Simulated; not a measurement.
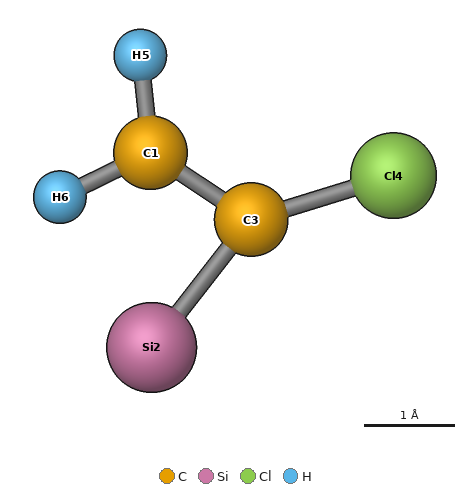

**Figure 1.** The structure as given in the input (ball-and-stick view, seen on its broad side; atoms are numbered from 1 in the order of the input).

# Run report: C2H2ClSi (charge +1), single-point calculation

- system: C2H2ClSi, charge +1
- method: RKS r2SCAN-D4/def2-TZVPP

The geometry comes from this level: PBE0-D4/def2-TZVP.

## What the program printed
```
Functional definition: r2SCAN
  name "r2SCAN"
  cite "Furness, Kaplan, Ning, Perdew & Sun, J. Phys. Chem. Lett. 11, 8208 (2020) doi:10.1021/acs.jpclett.0c02405"
  cite "Furness, Kaplan, Ning, Perdew & Sun, J. Phys. Chem. Lett. 11, 9248 (2020) doi:10.1021/acs.jpclett.0c03077"
  parent r2scan
  parameter k0 = 0.174
  parameter k1 = 0.065
  parameter a1 = 4.9479
  exchange = r2scan_x(k0 = k0, k1 = k1, a1 = a1)
  correlation = r2scan_c
1060 factors; their error is unknown
mean field evaluation 1: about -22475.3141 eV, gradient 9.0e1 eV
mean field evaluation 2: about -22355.7839 eV, gradient 1.9e2 eV
mean field evaluation 4: about -22493.4116 eV, gradient 2.3e1 eV
mean field evaluation 8: about -22495.0168 eV, gradient 1.7e-1 eV
mean field evaluation 16: about -22494.9886 eV, gradient 1.2e-3 eV
mean field -22494.98856140 eV, -826.6755819805 hartree, gradient 2.9e-5 eV, S^2 0.000000; 0 other end points of the search recorded, 0 dependent functions left out
reference -22494.98857133 eV, -826.6755823456 hartree; 22, 22 occupied and 152, 152 virtual orbitals, 1060 factors
Total energy: -22495.01891023 eV, -826.6766972794 hartree
```

This output came from the following input.

## Input file
```yaml
crystal:
  periodic: [false, false, false]
  atoms:
    - {symbol: C, position_ang: [0.083081, 0.616419, 0.063040]}
    - {symbol: Si, position_ang: [-1.639901, -0.633496, -0.371160]}
    - {symbol: C, position_ang: [0.133293, -0.726188, -0.028703]}
    - {symbol: Cl, position_ang: [1.433378, -1.743349, 0.150494]}
    - {symbol: H, position_ang: [0.881290, 1.327650, 0.274177]}
    - {symbol: H, position_ang: [-0.891140, 1.158964, -0.087849]}
basis:
  gaussian: {orbitals: def2-TZVPP}
total_charge: 1
hamiltonian: {xc: r2scan, dispersion: d4}
```

Launch command:
```bash
dft run in.yaml --threads 2 --pin off --events-out ev --progress --plain --max-ram 4352MiB
```

## Key numbers

```json
{"quantity": "outcome", "value": "converged"}
{"quantity": "total energy", "value": "−22495.0189 eV"}
{"quantity": "mean-field energy", "value": "−22494.9886 eV"}
{"quantity": "dispersion energy", "value": "−0.0303 eV"}
{"quantity": "SCF solution under orbital rotations", "value": "stable"}
{"quantity": "hardware", "value": "2 threads of Arm Neoverse V2, 95 GiB of memory available, shared host"}
{"quantity": "wall time", "value": "4.6 s (CPU time 8.3 s)"}
{"quantity": "peak memory", "value": "0.21 GiB"}
```
